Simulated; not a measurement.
**WCl6: checks on the settings of a gradient run**

Method: DFT, PBE, plane-wave PAW, default files, scalar-relativistic, as far as a step names no other.

## (1) The starting structure

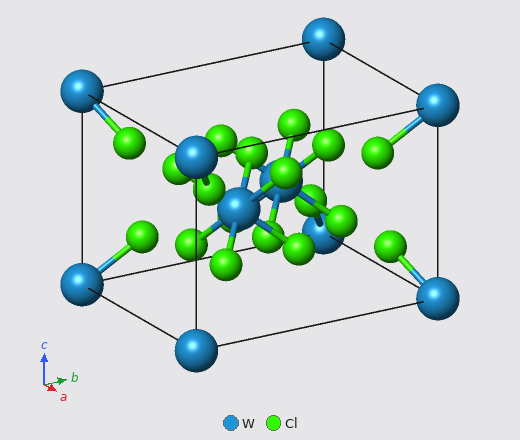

Start, viewed slightly off an axis; tungsten blue, chlorine green. Atoms on the faces are drawn again on the opposite ones.

Coordinates:

```
W Cl
1.0
    10.73576    0.00000    0.00000
    -5.36788    9.29744    0.00000
     0.00000    0.00000    5.82134
W Cl
3 18
Direct
  0.66667 0.33333 0.52968
  0.33333 0.66667 0.47032
  0.00000 0.00000 0.00000
  0.23260 0.76740 0.69793
  0.23260 0.46519 0.69793
  0.53481 0.76740 0.69793
  0.10081 0.89919 0.22709
  0.10081 0.20162 0.22709
  0.79838 0.89919 0.22709
  0.20162 0.10081 0.77291
  0.89919 0.79838 0.77291
  0.89919 0.10081 0.77291
  0.43399 0.56601 0.24254
  0.43399 0.86799 0.24254
  0.13201 0.56601 0.24254
  0.86799 0.43399 0.75746
  0.56601 0.13201 0.75746
  0.56601 0.43399 0.75746
  0.76740 0.23260 0.30207
  0.76740 0.53481 0.30207
  0.46519 0.23260 0.30207
```

The earlier run gave: gap on the mesh 1.61 eV, largest force 0.174 eV/Å, pressure 1.5 GPa.

Site by site (atoms counted from 1):

```tsv
site	atoms	first shell	V_zz (10²¹ V/m²)	η	C_Q (MHz)
W1	1, 2	6 Cl at 2.29 Å	-0.027	0.00	–
W3	3	6 Cl at 2.29 Å	0.34	0.00	–
Cl	4, 5, 6, 7, …	1 W at 2.29 Å	9.82	0.03	-19.3 (³⁵Cl)
```

C_Q = eQV_zz/h, which is 24.18 MHz for Q = 1 b and V_zz = 10²¹ V/m²; η = (V_xx − V_yy)/V_zz. Q values from Pyykkö, Mol. Phys. 116, 1328 (2018). A dash under C_Q marks elements without a common quadrupolar isotope.

## (2) A check on settings: total_charge = -1

input.yaml

```yaml
crystal:
  lattice:
    - [10.7357623872, 0.0, 0.0]
    - [-5.3678811936, 9.2974429563, 0.0]
    - [0.0, 0.0, 5.82133934]
  atoms:
    - { symbol: W, position: [0.6666666667, 0.3333333333, 0.52968203] }
    - { symbol: W, position: [0.3333333333, 0.6666666667, 0.47031797] }
    - { symbol: W, position: [0.0, 0.0, 0.0] }
    - { symbol: Cl, position: [0.23259625, 0.76740375, 0.69793071] }
    - { symbol: Cl, position: [0.23259625, 0.4651925, 0.69793071] }
    - { symbol: Cl, position: [0.5348075, 0.76740375, 0.69793071] }
    - { symbol: Cl, position: [0.10081209, 0.89918791, 0.22708732] }
    - { symbol: Cl, position: [0.10081209, 0.20162418, 0.22708732] }
    - { symbol: Cl, position: [0.79837582, 0.89918791, 0.22708732] }
    - { symbol: Cl, position: [0.20162418, 0.10081209, 0.77291268] }
    - { symbol: Cl, position: [0.89918791, 0.79837582, 0.77291268] }
    - { symbol: Cl, position: [0.89918791, 0.10081209, 0.77291268] }
    - { symbol: Cl, position: [0.43399395, 0.56600605, 0.24253527] }
    - { symbol: Cl, position: [0.43399395, 0.8679879, 0.24253527] }
    - { symbol: Cl, position: [0.1320121, 0.56600605, 0.24253527] }
    - { symbol: Cl, position: [0.8679879, 0.43399395, 0.75746473] }
    - { symbol: Cl, position: [0.56600605, 0.1320121, 0.75746473] }
    - { symbol: Cl, position: [0.56600605, 0.43399395, 0.75746473] }
    - { symbol: Cl, position: [0.76740375, 0.23259625, 0.30206929] }
    - { symbol: Cl, position: [0.76740375, 0.5348075, 0.30206929] }
    - { symbol: Cl, position: [0.4651925, 0.23259625, 0.30206929] }
kpoints:
  mp_grid: { grid: [3, 3, 5] }
scf:
  occupations: { method: fermi_dirac, width: 0.02 }
hamiltonian:
  xc: pbe
  pseudopotentials: { kind: paw }
output:
  forces: true
  stress: true
  populations: true
  efg:
    quadrupole_moments_barn: { Cl: -0.08112 }
    contact_densities: true
total_charge: -1
```

The run is started by

```sh
> dft run input.yaml --threads 4 --pin off --max-ram 8192MiB --backend cpu --events-out ev --progress --plain --runs-dir out
```

**Question.** How long does this run take on 4 threads of Arm Neoverse V2, shared host, and how much memory does it need?

About 21 s, with a peak of 1.8 GiB.
